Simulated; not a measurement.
## The hydrogen interstitial H_i (antibonding, by C) in SiC (P6_3mc) at charge 0

Aim: the structure, spin and electronic states of H_i (antibonding, by C) in SiC (P6_3mc) with charge 0. The model is a cell of 108 host atoms with 1 H put in.

Calculated with an electronic-structure code; plane-wave PAW DFT, r2SCAN; relaxation and single points of a defect supercell.

### 1. Set-up

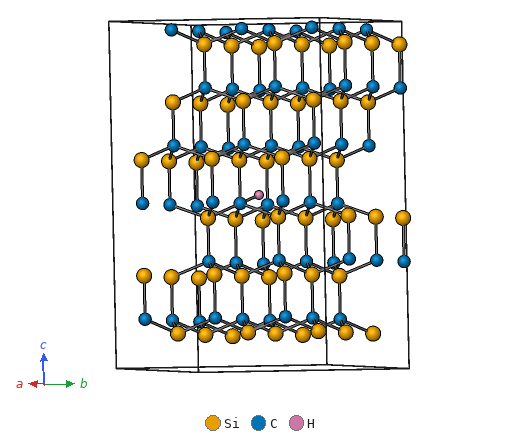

The starting structure, seen slightly off an axis (silicon orange, carbon blue, hydrogen pink).

The cell holds 109 atoms: 54 Si, 54 C and 1 H. Cell: a = 8.959 Å, b = 8.959 Å, c = 14.655 Å, α = 90.0°, β = 90.0°, γ = 120.0°. It derives from SiC (space group P6_3mc). Nearest the centre at fractional (0.491, 0.509, 0.566): H109 at 0.00 Å, C59 at 1.07 Å, Si51 at 1.78 Å, Si101 at 1.79 Å, Si53 at 1.79 Å, C57 at 2.20 Å, C71 at 2.20 Å, C23 at 2.20 Å.

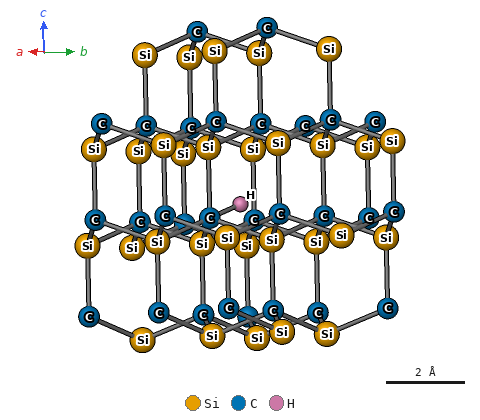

The atoms within 5 Å of the centre.

The host's dielectric constants go in as inputs: (7.09, 7.09, 7.35) for the electrons alone, (10.43, 10.43, 10.95) with the ions, computed on the host (DFPT, PBEsol, on the r2SCAN cell), and a cell off the functional's own equilibrium shifts the ionic part.

The relaxed host is scaled by −3.0 % along all axes; the dielectric constants are those of the unstrained host.

The cell's shortest repeat is 9.0 Å.

The run is spin-polarised, with the moment locked to 1 μB.

### 2. Geometry, r2SCAN

Random displacements of about 0.05 Å break the site symmetry at the start, so that the relaxation can reach a distorted minimum if there is one. Forces are taken at one point at (¼, ¼, ¼). The electron count is odd, so at least one spin is unpaired; this run locks the moment at 1 μB.

Contents of q0_M1.relax/input.yaml:

```yaml
crystal:
  lattice:
    - [8.95891508, 0.0, 0.0]
    - [-4.47945754, 7.75864805, 0.0]
    - [0.0, 0.0, 14.65462847]
  atoms:
    - { symbol: Si, position: [0.11111111, 0.22222222, 0.8329854] }
    - { symbol: Si, position: [0.22222222, 0.11111111, 0.3329854] }
    - { symbol: Si, position: [0.22222222, 0.11111111, 0.66650102] }
[... 1 atom line left out ...]
    - { symbol: Si, position: [0.0, 0.0, 0.49972248] }
[... 3 atom lines left out ...]
    - { symbol: C, position: [0.11111111, 0.22222222, 0.70799668] }
[... 1 atom line left out ...]
    - { symbol: C, position: [0.22222222, 0.11111111, 0.54152848] }
[... 2 atom lines left out ...]
    - { symbol: Si, position: [0.22222222, 0.44444444, 0.3329854] }
    - { symbol: Si, position: [0.22222222, 0.44444444, 0.66650102] }
[... 1 atom line left out ...]
    - { symbol: Si, position: [0.0, 0.33333333, 0.49972248] }
[... 3 atom lines left out ...]
    - { symbol: C, position: [0.11111111, 0.55555556, 0.70799668] }
[... 1 atom line left out ...]
    - { symbol: C, position: [0.22222222, 0.44444444, 0.54152848] }
[... 3 atom lines left out ...]
    - { symbol: Si, position: [0.22222222, 0.77777778, 0.66650102] }
[... 1 atom line left out ...]
    - { symbol: Si, position: [0.0, 0.66666667, 0.49972248] }
[... 5 atom lines left out ...]
    - { symbol: C, position: [0.22222222, 0.77777778, 0.54152848] }
[... 1 atom line left out ...]
    - { symbol: Si, position: [0.44444444, 0.22222222, 0.8329854] }
[... 1 atom line left out ...]
    - { symbol: Si, position: [0.55555556, 0.11111111, 0.66650102] }
[... 1 atom line left out ...]
    - { symbol: Si, position: [0.33333333, 0.0, 0.49972248] }
[... 3 atom lines left out ...]
    - { symbol: C, position: [0.44444444, 0.22222222, 0.70799668] }
[... 1 atom line left out ...]
    - { symbol: C, position: [0.55555556, 0.11111111, 0.54152848] }
[... 1 atom line left out ...]
    - { symbol: Si, position: [0.44444444, 0.55555556, 0.8329854] }
    - { symbol: Si, position: [0.55555556, 0.44444444, 0.3329854] }
    - { symbol: Si, position: [0.55555556, 0.44444444, 0.66650102] }
[... 1 atom line left out ...]
    - { symbol: Si, position: [0.33333333, 0.33333333, 0.49972248] }
[... 2 atom lines left out ...]
    - { symbol: C, position: [0.33333333, 0.33333333, 0.37436694] }
    - { symbol: C, position: [0.44444444, 0.55555556, 0.70799668] }
[... 1 atom line left out ...]
    - { symbol: C, position: [0.55555556, 0.44444444, 0.54152848] }
[... 2 atom lines left out ...]
    - { symbol: Si, position: [0.55555556, 0.77777778, 0.3329854] }
    - { symbol: Si, position: [0.55555556, 0.77777778, 0.66650102] }
[... 1 atom line left out ...]
    - { symbol: Si, position: [0.33333333, 0.66666667, 0.49972248] }
[... 2 atom lines left out ...]
    - { symbol: C, position: [0.33333333, 0.66666667, 0.37436694] }
    - { symbol: C, position: [0.44444444, 0.88888889, 0.70799668] }
[... 1 atom line left out ...]
    - { symbol: C, position: [0.55555556, 0.77777778, 0.54152848] }
[... 5 atom lines left out ...]
    - { symbol: Si, position: [0.66666667, 0.0, 0.49972248] }
[... 7 atom lines left out ...]
    - { symbol: Si, position: [0.77777778, 0.55555556, 0.8329854] }
[... 1 atom line left out ...]
    - { symbol: Si, position: [0.88888889, 0.44444444, 0.66650102] }
[... 1 atom line left out ...]
    - { symbol: Si, position: [0.66666667, 0.33333333, 0.49972248] }
[... 2 atom lines left out ...]
    - { symbol: C, position: [0.66666667, 0.33333333, 0.37436694] }
    - { symbol: C, position: [0.77777778, 0.55555556, 0.70799668] }
[... 1 atom line left out ...]
    - { symbol: C, position: [0.88888889, 0.44444444, 0.54152848] }
[... 2 atom lines left out ...]
    - { symbol: Si, position: [0.88888889, 0.77777778, 0.3329854] }
    - { symbol: Si, position: [0.88888889, 0.77777778, 0.66650102] }
[... 1 atom line left out ...]
    - { symbol: Si, position: [0.66666667, 0.66666667, 0.49972248] }
[... 2 atom lines left out ...]
    - { symbol: C, position: [0.66666667, 0.66666667, 0.37436694] }
    - { symbol: C, position: [0.77777778, 0.88888889, 0.70799668] }
[... 1 atom line left out ...]
    - { symbol: C, position: [0.88888889, 0.77777778, 0.54152848] }
[... 1 atom line left out ...]
    - { symbol: H, position: [0.490717, 0.509283, 0.565909] }
  host:
    repeats: [3, 3, 1]
    atoms:
      - { symbol: Si, position: [0.33333333, 0.66666667, 0.8329854] }
      - { symbol: Si, position: [0.66666667, 0.33333333, 0.3329854] }
      # ... 10 more atoms of the perfect host
basis:
  ecutwfc: 500
  xc_grid: 2
hamiltonian:
  xc: r2scan
  pseudopotentials: { kind: paw, paw: { folder: soft_1 } }
kpoints:
  mp_grid: { grid: [1, 1, 1], shift: [0.25, 0.25, 0.25] }
magnetization:
  spin_polarized: true
  initial_magnetization: 1
  spin_locking: { lock_magnetization: hard }
scf:
  occupations: { method: fixed }
  max_iter: 80
output:
  forces: true
  charged_corrections:
    epsilon: [7.09, 7.09, 7.35]
    static_epsilon: [10.43, 10.43, 10.95]
    defect_position: [0.490717, 0.509283, 0.565909]
relax:
  f_tol: 0.02
  max_steps: 80
  random_displacement: { amplitude: 0.05, seed: 1862 }
checkpoint:
  write: "../q0_M1.relax.run"
  compress: false
  write_wavefunctions: true
  write_every: 100000
```

Command:

```console
$ dft run input.yaml --threads 8 --pin off --max-ram 15073MiB --backend cpu --events-out ev --progress --plain --runs-dir out
```

Numbers of over 12 decimals in the logs are rounded to 6 here.

What it wrote:

```text
[... repeated set-up lines and file paths are left out, and long positions are rounded to six places ...]
Warning: This run holds its total moment fixed (magnetization.spin_locking.lock_magnetization: hard) and mixes its density by anderson or broyden (scf.mixing.algorithm, typed or taken by auto). [...]
Engine: dft, aarch64-unknown-linux-gnu
Pseudopotentials: kind: paw
Pseudopotential: Si, paw, valence charge 4, recommended cutoff 500 eV (meta_gga), soft_1/Si.paw
Pseudopotential: C, paw, valence charge 4, recommended cutoff 500 eV (meta_gga), soft_1/C.paw
Pseudopotential: H, paw, valence charge 1, recommended cutoff 500 eV (meta_gga), soft_1/H.paw
Functional definition: r2SCAN
  parameter k0 = 0.174
  parameter k1 = 0.065
  parameter a1 = 4.9479
  exchange = r2scan_x(k0 = k0, k1 = k1, a1 = a1)
  correlation = r2scan_c
Crystal: 109 atoms, lattice volume = 1018.630 Å³
Basis set: ecut = 500 eV, 25889 PW (Γ), exchange–correlation on 144×144×216 points (8 copies of the dense FFT grid, shifted against one another)
Bands: 326, of which v1, the nominal top of the filled ones, is band 217 counted from 1 (216 counted from 0)
Symmetry: 1 space group operations
k-points: 1
Non-local potential: Si, projectors of the file, l = 0: 2, l = 1: 2, l = 2: 1
Non-local potential: C, projectors of the file, l = 0: 2, l = 1: 2, l = 2: 1
Non-local potential: H, projectors of the file, l = 0: 2, l = 1: 1
PAW form: soft (Blöchl's): semilocal exchange-correlation on the pseudo side does not see the compensation charge
PAW frozen core: Si, regenerated for the run's functional (the file was generated under x = pbe(κ = 0.804, μ = 0.219515), c = pbe(β = 0.066725))
PAW frozen core: C, regenerated for the run's functional (the file was generated under x = pbe(κ = 0.804, μ = 0.219515), c = pbe(β = 0.066725))
PAW one-centre angular grid: Si, 302 points (default); XC on 160 Gauss nodes
PAW one-centre angular grid: C, 302 points (default); XC on 219 of its mesh's 2255 points in the sphere
PAW one-centre angular grid: H, 302 points (default); XC on 160 Gauss nodes
Initial density: superposition of atomic densities (chi_scale 0.1, normalization cell)
Starting moments: Σ|m| = 1 μB on 109 of 109 sites
Initial wavefunctions: pseudopotential atomic-orbital guess
Functional: x = r2scan, c = r2scan; τ floored in thin density (d = 2e-4 eV/Å³)
SCF iter   1: F=—  HF=-48219.848508 eV  |F-HF|=—  |Δ(HF+E_count)|=         —  Δρ=8.13e-2 (↑8.07e-2 ↓8.13e-2)  dr2=3.16e2  dr2_τ=9.04e0  dr2_m=4.64e-3  M=1.000 μB ∫|m|=1.001 μB  β_m=1.20  ethr=3.10e-3  ⟨swp⟩=5.0  Hψ=2228  notcnv=0  defer=210
preconditioner: auto → Resta (q_TF=auto, 2.366 Å⁻¹)  ε∞=3.7  [insulator: Δε(μ)=0.093 eV  Ē_g=14.659 eV  n_scr=244 (ndim 8)  ℏωp=24.2 eV  f_vac=0.000  ε∞_Penn≈3.7]
spin=Collinear: Resta preconditioning applied to the charge; magnetization (m = ρ↑ − ρ↓) channel mixes plain (no charge-response kernel on spin).
SCF iter   2: F=—  HF=-48157.251193 eV  |F-HF|=—  |Δ(HF+E_count)|=    6.26e1  Δρ=4.76e-2 (↑4.75e-2 ↓4.76e-2)  dr2=1.06e2  dr2_τ=4.49e-1  dr2_m=8.02e-4  M=1.000 μB ∫|m|=1.095 μB  β_m=1.20  ethr=3.10e-3  ⟨swp⟩=3.0  Hψ=1115  notcnv=0  defer=214  κ⁻¹=1.0e0(r=1)
SCF iter   3: F=—  HF=-48135.424338 eV  |F-HF|=—  |Δ(HF+E_count)|=    2.18e1  Δρ=1.68e-2 (↑1.68e-2 ↓1.68e-2)  dr2=8.14e0  dr2_τ=3.94e-2  dr2_m=4.93e-4  M=1.000 μB ∫|m|=1.213 μB  β_m=1.20  ethr=3.10e-3  ⟨swp⟩=3.5  Hψ=1159  notcnv=0  defer=213  κ⁻¹=6.6e-2(r=2)
SCF iter   4: F=—  HF=-48136.209223 eV  |F-HF|=—  |Δ(HF+E_count)|=   7.85e-1  Δρ=1.11e-2 (↑1.09e-2 ↓1.11e-2)  dr2=2.70e0  dr2_τ=1.63e-2  dr2_m=1.72e-4  M=1.000 μB ∫|m|=1.189 μB  β_m=1.20  ethr=1.88e-3  ⟨swp⟩=3.0  Hψ=1024  notcnv=0  defer=215  κ⁻¹=2.9e-3(r=3)
SCF iter   5: F=—  HF=-48136.726949 eV  |F-HF|=—  |Δ(HF+E_count)|=   5.18e-1  Δρ=1.27e-3 (↑1.27e-3 ↓1.25e-3)  dr2=6.62e-2  dr2_τ=8.08e-4  dr2_m=4.18e-4  M=1.000 μB ∫|m|=1.135 μB  β_m=1.20  ethr=6.22e-4  ⟨swp⟩=3.0  Hψ=880  notcnv=0  defer=215  κ⁻¹=7.9e-5(r=4)
SCF iter   6: F=—  HF=-48136.725010 eV  |F-HF|=—  |Δ(HF+E_count)|=   1.94e-3  Δρ=7.00e-4 (↑7.00e-4 ↓6.76e-4)  dr2=1.52e-2  dr2_τ=1.30e-4  dr2_m=1.02e-4  M=1.000 μB ∫|m|=1.137 μB  β_m=1.20  ethr=1.53e-5  ⟨swp⟩=3.0  Hψ=883  notcnv=0  defer=215  κ⁻¹=5.3e-5(r=5)
SCF iter   7: F=—  HF=-48136.727720 eV  |F-HF|=—  |Δ(HF+E_count)|=   2.71e-3  Δρ=4.17e-4 (↑4.17e-4 ↓4.12e-4)  dr2=3.75e-3  dr2_τ=2.58e-5  dr2_m=1.22e-5  M=1.000 μB ∫|m|=1.138 μB  β_m=1.20  ethr=3.51e-6  ⟨swp⟩=3.0  Hψ=916  notcnv=0  defer=215  κ⁻¹=7.6e-6(r=6)
SCF iter   8: F=—  HF=-48136.728857 eV  |F-HF|=—  |Δ(HF+E_count)|=   1.14e-3  Δρ=1.98e-4 (↑1.98e-4 ↓1.88e-4)  dr2=8.16e-4  dr2_τ=5.82e-6  dr2_m=1.40e-5  M=1.000 μB ∫|m|=1.134 μB  β_m=1.20  ethr=8.67e-7  ⟨swp⟩=2.5  Hψ=1073  notcnv=0  defer=215  κ⁻¹=3.0e-6(r=7)
SCF iter   9: F=—  HF=-48136.729285 eV  |F-HF|=—  |Δ(HF+E_count)|=   4.28e-4  Δρ=4.35e-5 (↑4.35e-5 ↓4.26e-5)  dr2=6.85e-5  dr2_τ=3.70e-7  dr2_m=9.37e-7  M=1.000 μB ∫|m|=1.134 μB  β_m=1.20  ethr=1.89e-7  ⟨swp⟩=2.5  Hψ=875  notcnv=0  defer=215  κ⁻¹=4.5e-7(r=8)
[...]
relax step  11: F+E_penalty+E_count = -48141.44373402 eV  Δ(F+E_penalty+E_count) = +1.354e-3 eV  max|allowed force component| = 1.203e-1 eV/Å  Δτ_max = 0.0612 Å  (10 SCF iters, rejected (line search))
relax step  12: F+E_penalty+E_count = -48141.44772160 eV  Δ(F+E_penalty+E_count) = -2.634e-3 eV  max|allowed force component| = 3.085e-2 eV/Å  Δτ_max = 0.0292 Å  (9 SCF iters, accepted)
relax step  13: F+E_penalty+E_count = -48141.44779261 eV  Δ(F+E_penalty+E_count) = -7.100e-5 eV  max|allowed force component| = 3.902e-2 eV/Å  Δτ_max = 0.0382 Å  (9 SCF iters, accepted)
relax step  14: F+E_penalty+E_count = -48141.44848356 eV  Δ(F+E_penalty+E_count) = -6.910e-4 eV  max|allowed force component| = 2.322e-2 eV/Å  Δτ_max = 0.0033 Å  (8 SCF iters, accepted)
[...]
relax step  15: F+E_penalty+E_count = -48141.44865417 eV  Δ(F+E_penalty+E_count) = -1.706e-4 eV  max|allowed force component| = 9.667e-3 eV/Å  Δτ_max = 0.0057 Å  (7 SCF iters, accepted)
NSCF: frozen V_eff on 1 k-points
the band table was solved once a step of the walk had ended and its energy, with any forces and stress, was formed, with the checks that follow a solve (3473 applications of the Hamiltonian). They found nothing against the state; [...]
iter 1 solved again at ethr=5.78e-12 eV; its pass at ethr=3.10e-3 eV (dr2=2.50e-8 eV) is discarded
SCF iter   1: F=—  HF=-48141.448654 eV  |F-HF|=—  |Δ(HF+E_count)|=         —  Δρ=9.90e-7 (↑9.90e-7 ↓9.80e-7)  dr2=2.50e-8  dr2_τ=1.69e-10  dr2_m=3.19e-10  M=1.000 μB ∫|m|=1.147 μB  β_m=1.20  ethr=5.78e-12  ⟨swp⟩=1.0  Hψ=1810  notcnv=0
SCF iter   2: F=-48141.448654 eV  HF=-48141.448654 eV  |F-HF|=4.10e-9  |Δ(HF+E_count)|=   3.42e-9  Δρ=7.10e-7 (↑7.10e-7 ↓7.09e-7)  dr2=1.25e-8  dr2_τ=8.17e-11  dr2_m=7.77e-12  M=1.000 μB ∫|m|=1.147 μB  ethr=5.77e-12  ⟨swp⟩=2.5  Hψ=1094  notcnv=0
SCF 16 converged in 2 iterations: F = -48141.448654 eV  dr2 = 1.25e-8
NSCF: frozen V_eff on 1 k-points
the band table was solved once a step of the walk had ended and its energy, with any forces and stress, was formed, with the checks that follow a solve (2106 applications of the Hamiltonian). They found nothing against the state; [...]
SCF converged after 2 iterations
Stability not checked: this state was not tested for a lower state beside it, because the mixer in use, unlike msr1, does not test its closes by its own steps (another_mixer; see scf.mixing.algorithm and scf.lower_state_search)
Magnetization: 1.0000 μB (217.0000 up, 216.0000 down)
Absolute magnetization: 1.1503 μB (∫|ρ↑−ρ↓|, with the PAW one-centre terms)
Spin contamination: 0.0011 ħ² per cell (⟨S²⟩ above its minimum at these occupations)
Per-site moments (μB) at R_I (Å): [(0.00163304, 0.753127), (0.00147154, 0.751509), (0.00468316, 0.751371), [... 106 left out ...]
Free energy (F): -48141.448654 eV
Harris-Foulkes:  -48141.448654 eV  (|F-HF|=4.10e-9)
Internal energy: -48141.448654 eV  (E = F + TS)
E sigma→0 (E₀):  -48141.448654 eV
Fermi energy:    13.290111 (↑ 13.290111, ↓ 10.330869) eV
--- Per-component energies (eV) ---
  E_band       = 1778.112006
  E_kinetic    = 7512.033408
  E_local      = -4827.408697  (includes V_loc(G=0)·N_el)
  E_nonlocal   = 2439.152932
  E_hartree    = 1696.021478
  E_xc         = -5584.845250
  E_vxc        = -6509.733310  (∫ρ·V_xc dr)
  E_paw        = -33498.069174  (= ΣΔE_a)
  E_vpaw       = -529.824949  (= ΣTr[D̂ρ^β])
  E_aug_tail   = 0.000687  (compensation charges beyond the density's cutoff)
  E_vtau       = 301.848966  (kinetic-family band-sum trace: ∫τ·v_τ [+ j·A + Jᵃ·Aᵃ] dr)
  E_ewald      = -15872.868861
  E_core_change = -5.465177  (= ΣΔE_core)
  E_smearing   = -0.000000  (= −TS)
  E_closure    = 0.000000  (closes the sum)
  Σ components = -48141.448654   (vs F -48141.448654, Δ=0.00e0)
--- Forces (eV/Å), atoms counted from 1 ---
  atom   1  Si     0.00131103    -0.00111086     0.00286112
  atom   2  Si    -0.00307861    -0.00115404    -0.00263180
  [... 12 atoms left out ...]
  atom  15  Si    -0.00232189    -0.00136707    -0.00267266
  [... 7 atoms left out ...]
  atom  23  C     -0.00300791    -0.00190607    -0.00009593
  [... 27 atoms left out ...]
  atom  51  Si     0.00093776    -0.00122646    -0.00366252
  [... 1 atom left out ...]
  atom  53  Si     0.00369993    -0.00274789     0.00626275
  [... 3 atoms left out ...]
  atom  57  C      0.00136976    -0.00127116     0.00043509
  [... 1 atom left out ...]
  atom  59  C      0.00245006    -0.00778114     0.00664106
  [... 3 atoms left out ...]
  atom  63  Si     0.00009581     0.00475010    -0.00035972
  [... 7 atoms left out ...]
  atom  71  C     -0.00203669     0.00112411     0.00090643
  [... 29 atoms left out ...]
  atom 101  Si     0.00646530     0.00238991     0.00326057
  [... 7 atoms left out ...]
  atom 109  H      0.00522192    -0.00036870     0.00185980
  max |Σ_I F_I| component: 2.21e-3 eV/Å
--- Band table (eV) ---
  k-point 0 ↑: bands = ["-6.2862", "-5.7919", "-5.5935", "-5.4310", [... 318 left out ...] "20.0587", "20.0707", "20.0783", "20.0897"]
  k-point 0 ↓: bands = ["-6.2616", "-5.7785", "-5.5745", "-5.4142", [... 318 left out ...] "20.0807", "20.0900", "20.0978", "20.1088"]
--- Relaxed structure (15 steps of the walk, 12 accepted, 0 SCFs on fresh bases) ---
  F+E_penalty+E_count = -48141.44865417 eV   max|allowed force component| = 9.667e-3 eV/Å
  atoms:
    - { symbol: Si, position: [0.112361, 0.220436, 0.832762] }
    - { symbol: Si, position: [0.220258, 0.111495, 0.331356] }
    [... 12 atoms left out ...]
    - { symbol: Si, position: [0.221637, 0.442880, 0.666378] }
    [... 7 atoms left out ...]
    - { symbol: C, position: [0.221506, 0.444288, 0.540997] }
    [... 27 atoms left out ...]
    - { symbol: Si, position: [0.560827, 0.439401, 0.675699] }
    [... 1 atom left out ...]
    - { symbol: Si, position: [0.322517, 0.326822, 0.495218] }
    [... 3 atoms left out ...]
    - { symbol: C, position: [0.446490, 0.553490, 0.707241] }
    [... 1 atom left out ...]
    - { symbol: C, position: [0.551482, 0.448902, 0.540963] }
    [... 3 atoms left out ...]
    - { symbol: Si, position: [0.557206, 0.778453, 0.666385] }
    [... 7 atoms left out ...]
    - { symbol: C, position: [0.555829, 0.778594, 0.541001] }
    [... 29 atoms left out ...]
    - { symbol: Si, position: [0.673464, 0.677744, 0.495247] }
    [... 7 atoms left out ...]
    - { symbol: H, position: [0.490273, 0.509320, 0.579840] }
```

Wall time 12 min (8 threads of Arm Neoverse N1, shared host); peak memory 5 GiB; 1.6 h of CPU time.

The steps of the relaxation:

```
step  energy less that of the first step (eV)  largest force component (eV/Å)
   1                                   0.0000                          3.7733
   2                                  -3.5915                          1.6195
   3                                  -4.5814                          2.3698
   4                                  -4.7005                          0.4131
   5                                  -4.7001                          0.1652
   6                                  -4.7085                          0.1911
   7                                  -4.7105                          0.0939
   8                                  -4.7133                          0.0975
   9                                  -4.7158                          0.1141
  10                                  -4.7096                          0.3066
  11                                  -4.7144                          0.1203
  12                                  -4.7184                          0.0309
  13                                  -4.7185                          0.0390
  14                                  -4.7192                          0.0232
  15                                  -4.7194                          0.0097
```

Relaxation steps 5, 10, 11 were tried and not accepted.

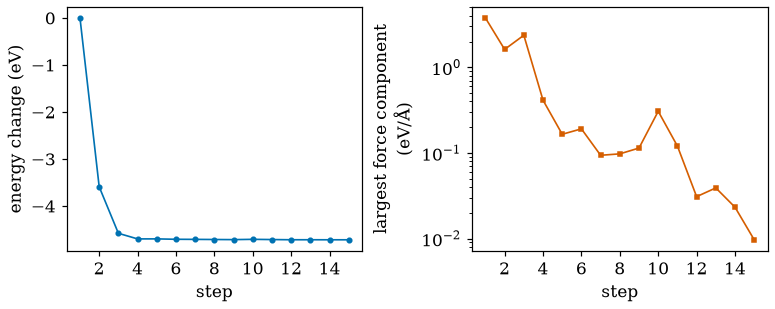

Energy and largest force along the relaxation.

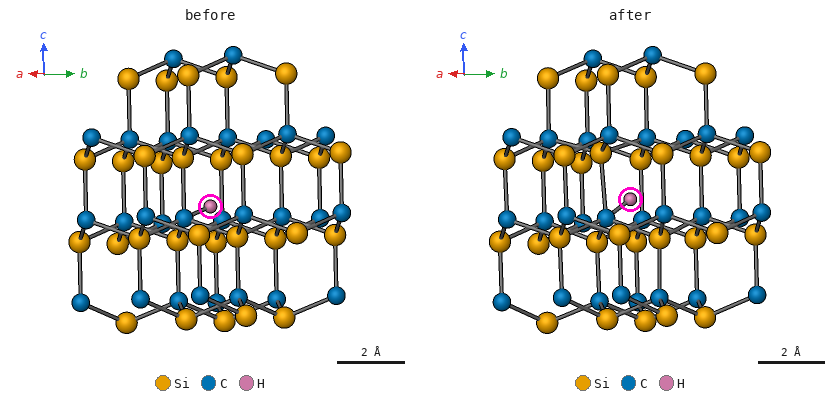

Before and after: the atoms that start within 5 Å of the centre. H109, which moves most, is ringed if it is among them.

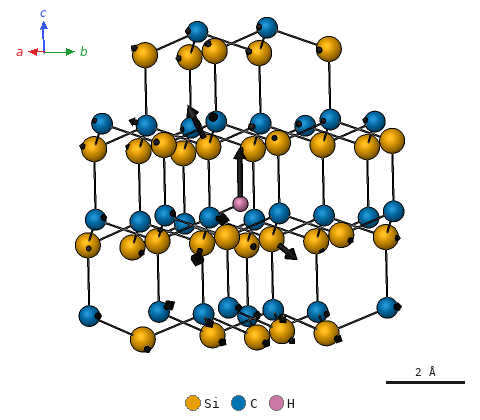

Displacements in the relaxation from the typed sites near the centre, exaggerated; the longest in the cell stands for 0.21 Å.

The atoms that moved most (Å, from the sites as typed, ahead of the random displacement):

```
 atom      dx      dy      dz  length
 H109  -0.005   0.000   0.205   0.205
 Si51   0.069  -0.040   0.136   0.158
Si101   0.011   0.085  -0.064   0.107
 Si53  -0.068  -0.051  -0.065   0.107
  C59  -0.057   0.034  -0.007   0.067
  C92  -0.041   0.026   0.025   0.055
 C104  -0.019   0.024  -0.030   0.043
  C93   0.039   0.007   0.013   0.042
```

The largest force component ends at 0.0097 eV/Å, within the tolerance of 0.02 eV/Å. The energy fell by 4.72 eV, counted from the randomly displaced start.

Neighbours of H109 at the end:

```
 atom  distance (Å)
  C59         1.102
 Si51         1.778
  C57         1.988
 Si53         2.003
Si101         2.008
  C23         2.249
  C71         2.252
 Si15         2.514
 Si63         2.517
```

[end of part 1 of 2]

[Logs are printed without paths, hosts, clocks, repeated set-up lines and the standing remarks that a program may print on its own settings, such as how far it seeks lower states.]

[Hosts, paths, dates, database ids (printed as entryN), source tags and the programs' standing remarks are cut or masked in the printed files.]

[A defect's name tells the site on which it was built; relaxed atoms can leave that site.]

[For some hosts the program warned that the k-mesh of the response run may be too coarse for force constants and the static dielectric constant; such warnings are not shown here.]
